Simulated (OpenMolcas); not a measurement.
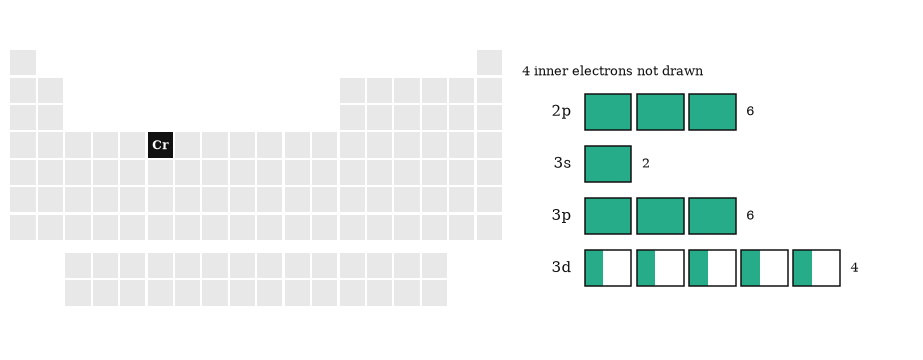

Left, the place of chromium in the periodic table; right, the outer shells of the leading configuration of the lowest level: a box for each of the 2l + 1 orbitals, shaded by the share of the shell that is filled, with the electron count at the right.

**Cr²⁺: multiconfigurational calculation (part 1 of 2)**

- system: Cr²⁺, among 6 point charges of −1.5 e at 1.59 Å, octahedron (Oh), whose field is part of the energies.
- method: state-averaged CASSCF, active space 4 electrons in the shell 3d, basis ANO-RCC-VDZP, DKH2 scalar Hamiltonian, spin-orbit coupling by RASSI with atomic mean-field integrals (OpenMolcas)

## Input file
```
&GATEWAY
Coord
1

Cr 0.0 0.0 0.0
Basis=ANO-RCC-VDZP
Group=XYZ
NoMove
AngMom=0.0 0.0 0.0
AMFI
XField
3 Angstrom 0
1.590000 0.000000 0.000000 -1.500000
0.000000 1.590000 0.000000 -1.500000
0.000000 0.000000 1.590000 -1.500000
&SEWARD
&RASSCF
FileOrb=start.orb
Symmetry=1
Spin=5
nActEl=4 0 0
Inactive=3 6
Ras2=5 0
CIRoot=5 5 1
SDav=5
CIMx=300
Iter=120 100
PrWF=0.3
OrbListing=Nothing
MaxOrb=0
>>> COPY $Project.JobIph JOB001
&RASSCF
FileOrb=start.orb
Symmetry=1
Spin=3
nActEl=4 0 0
Inactive=3 6
Ras2=5 0
CIRoot=45 45 1
SDav=45
CIMx=300
Iter=120 100
PrWF=0.3
OrbListing=Nothing
MaxOrb=0
>>> COPY $Project.JobIph JOB002
&RASSCF
FileOrb=start.orb
Symmetry=1
Spin=1
nActEl=4 0 0
Inactive=3 6
Ras2=5 0
CIRoot=50 50 1
SDav=50
CIMx=300
Iter=120 100
PrWF=0.3
OrbListing=Nothing
MaxOrb=0
>>> COPY $Project.JobIph JOB003
&RASSI
NrOfJobIphs=3 5 45 50
1 2 3 4 5
1 2 3 4 5 6 7 8 9 10 11 12 13 14 15 16 17 18 19 20 21 22 23 24 25 26 27
28 29 30 31 32 33 34 35 36 37 38 39 40 41 42 43 44 45
1 2 3 4 5 6 7 8 9 10 11 12 13 14 15 16 17 18 19 20 21 22 23 24 25 26 27
28 29 30 31 32 33 34 35 36 37 38 39 40 41 42 43 44 45 46 47 48 49 50
IphNames
JOB001
JOB002
JOB003
EJob
SpinOrbit
DIPRint=1.0
SOCoupling=1000.0
Subsets=2
Property=9
'ANGMOM' 1 'ANGMOM' 2 'ANGMOM' 3 'MLTPL  1' 1 'MLTPL  1' 2 'MLTPL  1' 3
'AMFI' 1 'AMFI' 2 'AMFI' 3
SOProperty=3
'ANGMOM' 1 'ANGMOM' 2 'ANGMOM' 3
```

The file start.orb holds starting orbitals from an earlier step. A driver script formed the levels outside the program, from RASSI's spin-orbit matrix and the active-space energies, averaged over the components of each term or state.

Command:
```bash
OMP_NUM_THREADS=1 MOLCAS_MEM=1689 MOLCAS_PROJECT=a pymolcas a.inp > a.log  # once for each step of the input, in one work folder
```

## The program's output (extracts)
```
--- SEWARD ---
Basis set label: CR.ANO-RCC...5S4P2D1F.

      Electronic valence basis set:
      ------------------
      Associated Effective Charge  24.000000 au
      Associated Actual Charge     24.000000 au
      Nuclear Model: Point charge

      Shell  nPrim  nBasis  Cartesian Spherical Contaminant
         s      21       5        X
         p      15       4        X
         d      10       2                 X
         f       6       1                 X
                  Relativistic Douglas-Kroll-Hess integrals:
                    - DKH order of Hamiltonian: 2
                    - DKH order of Properties : 0
                  Atomic mean-field integrals
--- RASSCF ---
Wave function specifications:
      -----------------------------

      Number of closed shell electrons          18
      Number of electrons in active shells       4
      Max number of holes in RAS1 space          0
      Max nr of electrons in RAS3 space          0
      Number of inactive orbitals                9
      Number of active orbitals                  5
      Number of secondary orbitals              20
      Spin quantum number                      2.0
      State symmetry                             1
Orbital specifications:
      -----------------------

      Symmetry species                           1   2
                                                ag  au
      Frozen orbitals                            0   0
      Inactive orbitals                          3   6
      Active orbitals                            5   0
      RAS1 orbitals                              0   0
      RAS2 orbitals                              5   0
      RAS3 orbitals                              0   0
      Secondary orbitals                         7  13
      Deleted orbitals                           0   0
      Number of basis functions                 15  19
      Number of CSFs                             5
      Number of root(s) required                 5
      Iter CI   SX   CI       RASSCF       Energy    max ROT     max BLB   max BLB  Level Ln srch  Step   QN
          iter iter root      energy       change     param      element    value   shift minimum  type update
 Nr of preliminary CI iterations:   1
      Total energies have been shifted. Add                -1000.00 au
        1   1    6    0   -54.85857292    0.00E+00  -1.02E-01*   4  10 2 -1.72E-01*  0.68   0.00    SX    NO
        2   1    6    0   -54.90496377   -4.64E-02*  2.49E-02    5  11 2  7.88E-02*  0.80   0.00    SX    NO
        3   1    6    0   -54.91081784   -5.85E-03*  1.57E-02    8  15 1  2.29E-02*  0.76   0.00    SX    NO
        4   1    6    0   -54.91191753   -1.10E-03*  5.42E-03    6  13 1  7.91E-03*  0.77   0.00    SX    NO
        5   1    5    0   -54.91219070   -2.73E-04* -4.86E-03    6  13 1  4.96E-03*  0.77   1.91    LS   YES
        6   1    6    0   -54.91227159   -8.09E-05* -2.37E-03    5  11 2 -6.06E-03*  0.77   1.02    QN   YES
        7   1    5    0   -54.91229430   -2.27E-05* -3.28E-04    8  15 1 -4.70E-04*  0.77   0.91    QN   YES
        8   1    5    0   -54.91229494   -6.41E-07* -1.10E-04    6  12 2 -1.83E-04*  0.77   1.31    QN   YES
        9   1    4    0   -54.91229502   -8.14E-08* -1.57E-05    5  11 2 -5.18E-05   0.77   1.12    QN   YES
       10   1    4    0   -54.91229502   -2.54E-09  -1.93E-06    6   9 2  1.02E-05   0.77   1.12    QN   YES
      Convergence after 10 iterations
       11   1    4    0   -54.91229502   -8.39E-11  -1.93E-06    6   9 2  1.99E-06   0.77   1.12    QN   YES
      Natural orbitals and occupation numbers for root  1
      sym 1:   1.000000   1.000000   0.000000   1.000000   1.000000
      Natural orbitals and occupation numbers for root  2
      sym 1:   1.000000   1.000000  -0.000000   1.000000   1.000000
      Natural orbitals and occupation numbers for root  3
      sym 1:  -0.000000   1.000000   1.000000   1.000000   1.000000
::    RASSCF root number  1 Total energy:  -1054.95174567
::    RASSCF root number  2 Total energy:  -1054.95174567
::    RASSCF root number  3 Total energy:  -1054.88599459
::    RASSCF root number  4 Total energy:  -1054.88599459
::    RASSCF root number  5 Total energy:  -1054.88599459
--- RASSCF ---
Wave function specifications:
      -----------------------------

      Number of closed shell electrons          18
      Number of electrons in active shells       4
      Max number of holes in RAS1 space          0
      Max nr of electrons in RAS3 space          0
      Number of inactive orbitals                9
      Number of active orbitals                  5
      Number of secondary orbitals              20
      Spin quantum number                      1.0
      State symmetry                             1
Orbital specifications:
      -----------------------

      Symmetry species                           1   2
                                                ag  au
      Frozen orbitals                            0   0
      Inactive orbitals                          3   6
      Active orbitals                            5   0
      RAS1 orbitals                              0   0
      RAS2 orbitals                              5   0
      RAS3 orbitals                              0   0
      Secondary orbitals                         7  13
      Deleted orbitals                           0   0
      Number of basis functions                 15  19
      Number of CSFs                            45
      Number of root(s) required                45
      Iter CI   SX   CI       RASSCF       Energy    max ROT     max BLB   max BLB  Level Ln srch  Step   QN
          iter iter root      energy       change     param      element    value   shift minimum  type update
 Nr of preliminary CI iterations:   1
      Total energies have been shifted. Add                -1000.00 au
        1   1    4    0   -54.78107982    0.00E+00   1.09E-02    6  13 1 -1.50E-02*  0.75   0.00    SX    NO
        2   1    6    0   -54.78227489   -1.20E-03*  1.66E-03    4  12 2 -1.55E-02*  0.73   0.00    SX    NO
        3   1    5    0   -54.78243602   -1.61E-04* -1.38E-03    6  13 1 -2.00E-03*  0.73   0.00    SX    NO
        4   1    5    0   -54.78246043   -2.44E-05*  3.82E-04    4  12 2 -1.81E-03*  0.73   0.00    SX    NO
        5   1    5    0   -54.78246436   -3.93E-06*  2.19E-04    3  10 1 -4.34E-04*  0.73   1.57    LS   YES
        6   1    5    0   -54.78246496   -6.04E-07* -1.45E-04    4  12 2  4.33E-04*  0.73   1.00    QN   YES
        7   1    4    0   -54.78246514   -1.79E-07*  2.95E-05    2  10 2  4.60E-05   0.73   0.85    QN   YES
        8   1    3    0   -54.78246515   -6.77E-09   5.42E-06    4  12 2  8.82E-06   0.73   1.07    QN   YES
      Convergence after  8 iterations
        9   1    3    0   -54.78246515   -2.48E-10   5.42E-06    4  12 2  4.17E-06   0.73   1.07    QN   YES
      Natural orbitals and occupation numbers for root  1
      sym 1:   0.994849   1.939181   0.017091   0.044269   1.004610
      Natural orbitals and occupation numbers for root  2
      sym 1:   1.941305   0.995519   0.042113   0.017283   1.003781
      Natural orbitals and occupation numbers for root  3
      sym 1:   0.997092   0.017731   0.046192   1.002626   1.936360
::    RASSCF root number  1 Total energy:  -1054.91927530
::    RASSCF root number  2 Total energy:  -1054.91927530
::    RASSCF root number  3 Total energy:  -1054.91927530
::    RASSCF root number  4 Total energy:  -1054.86538565
::    RASSCF root number  5 Total energy:  -1054.86538565
::    RASSCF root number  6 Total energy:  -1054.86538565
::    RASSCF root number  7 Total energy:  -1054.86493079
::    RASSCF root number  8 Total energy:  -1054.86493079
::    RASSCF root number  9 Total energy:  -1054.86141952
::    RASSCF root number 10 Total energy:  -1054.86141952
::    RASSCF root number 11 Total energy:  -1054.86141952
::    RASSCF root number 12 Total energy:  -1054.85063519
::    RASSCF root number 13 Total energy:  -1054.85013470
::    RASSCF root number 14 Total energy:  -1054.83065413
::    RASSCF root number 15 Total energy:  -1054.83065413
::    RASSCF root number 16 Total energy:  -1054.81208542
::    RASSCF root number 17 Total energy:  -1054.81208542
::    RASSCF root number 18 Total energy:  -1054.81208542
::    RASSCF root number 19 Total energy:  -1054.80033759
::    RASSCF root number 20 Total energy:  -1054.80033759
::    RASSCF root number 21 Total energy:  -1054.80033759
::    RASSCF root number 22 Total energy:  -1054.78880914
::    RASSCF root number 23 Total energy:  -1054.78880914
::    RASSCF root number 24 Total energy:  -1054.78880914
::    RASSCF root number 25 Total energy:  -1054.77684752
::    RASSCF root number 26 Total energy:  -1054.77684752
::    RASSCF root number 27 Total energy:  -1054.77684752
::    RASSCF root number 28 Total energy:  -1054.77479450
::    RASSCF root number 29 Total energy:  -1054.77479450
::    RASSCF root number 30 Total energy:  -1054.75997866
--- RASSCF ---
Wave function specifications:
      -----------------------------

      Number of closed shell electrons          18
      Number of electrons in active shells       4
      Max number of holes in RAS1 space          0
      Max nr of electrons in RAS3 space          0
      Number of inactive orbitals                9
      Number of active orbitals                  5
      Number of secondary orbitals              20
      Spin quantum number                      0.0
      State symmetry                             1
Orbital specifications:
      -----------------------

      Symmetry species                           1   2
                                                ag  au
      Frozen orbitals                            0   0
      Inactive orbitals                          3   6
      Active orbitals                            5   0
      RAS1 orbitals                              0   0
      RAS2 orbitals                              5   0
      RAS3 orbitals                              0   0
      Secondary orbitals                         7  13
      Deleted orbitals                           0   0
      Number of basis functions                 15  19
      Number of CSFs                            50
      Number of root(s) required                50
      Iter CI   SX   CI       RASSCF       Energy    max ROT     max BLB   max BLB  Level Ln srch  Step   QN
          iter iter root      energy       change     param      element    value   shift minimum  type update
 Nr of preliminary CI iterations:   1
      Total energies have been shifted. Add                -1000.00 au
        1   1    4    0   -54.71823261    0.00E+00   5.12E-03    6  15 1 -7.43E-03*  0.72   0.00    SX    NO
        2   1    6    0   -54.71852087   -2.88E-04*  7.49E-04    6  11 2 -7.74E-03*  0.71   0.00    SX    NO
        3   1    5    0   -54.71855920   -3.83E-05*  6.86E-04    6  15 1 -9.96E-04*  0.71   0.00    SX    NO
        4   1    5    0   -54.71856481   -5.61E-06*  1.73E-04    6  11 2 -8.94E-04*  0.71   0.00    SX    NO
        5   1    5    0   -54.71856568   -8.70E-07* -8.54E-05    3  10 1 -1.79E-04*  0.71   1.50    LS   YES
        6   1    5    0   -54.71856578   -1.07E-07*  8.84E-05    6  11 2  2.17E-04*  0.71   1.00    QN   YES
        7   1    4    0   -54.71856584   -5.93E-08* -1.36E-05    4  11 1  1.99E-05   0.71   0.88    QN   YES
        8   1    3    0   -54.71856584   -1.48E-09  -2.69E-06    6  11 2  4.47E-06   0.71   1.08    QN   YES
      Convergence after  8 iterations
        9   1    3    0   -54.71856584   -5.96E-11  -2.69E-06    6  11 2  1.98E-06   0.71   1.08    QN   YES
      Natural orbitals and occupation numbers for root  1
      sym 1:   1.860230   1.228318   0.074989   0.026725   0.809738
      Natural orbitals and occupation numbers for root  2
      sym 1:   0.967424   1.888730   0.026974   0.085765   1.031108
      Natural orbitals and occupation numbers for root  3
      sym 1:   0.868128   1.147127   0.079572   0.025412   1.879761
::    RASSCF root number  1 Total energy:  -1054.87610657
::    RASSCF root number  2 Total energy:  -1054.87610657
::    RASSCF root number  3 Total energy:  -1054.87610657
::    RASSCF root number  4 Total energy:  -1054.87014394
::    RASSCF root number  5 Total energy:  -1054.87014394
::    RASSCF root number  6 Total energy:  -1054.84339597
::    RASSCF root number  7 Total energy:  -1054.82322504
::    RASSCF root number  8 Total energy:  -1054.82322504
::    RASSCF root number  9 Total energy:  -1054.82322504
::    RASSCF root number 10 Total energy:  -1054.82269602
::    RASSCF root number 11 Total energy:  -1054.81420375
::    RASSCF root number 12 Total energy:  -1054.81420375
::    RASSCF root number 13 Total energy:  -1054.81420375
::    RASSCF root number 14 Total energy:  -1054.79789887
::    RASSCF root number 15 Total energy:  -1054.79789887
::    RASSCF root number 16 Total energy:  -1054.75656729
::    RASSCF root number 17 Total energy:  -1054.75656729
::    RASSCF root number 18 Total energy:  -1054.75656729
::    RASSCF root number 19 Total energy:  -1054.74941737
::    RASSCF root number 20 Total energy:  -1054.74848887
::    RASSCF root number 21 Total energy:  -1054.74848887
::    RASSCF root number 22 Total energy:  -1054.74084927
::    RASSCF root number 23 Total energy:  -1054.74084927
::    RASSCF root number 24 Total energy:  -1054.74084927
::    RASSCF root number 25 Total energy:  -1054.73799215
::    RASSCF root number 26 Total energy:  -1054.73799215
::    RASSCF root number 27 Total energy:  -1054.73799215
::    RASSCF root number 28 Total energy:  -1054.72896326
::    RASSCF root number 29 Total energy:  -1054.70316623
::    RASSCF root number 30 Total energy:  -1054.70316623
```

(Continued in part 2.) Outcome of the run: converged.

The OpenMolcas run behind this took 23 s of wall time on one thread of Arm Neoverse V1. The host was shared with other jobs, which can slow a run.
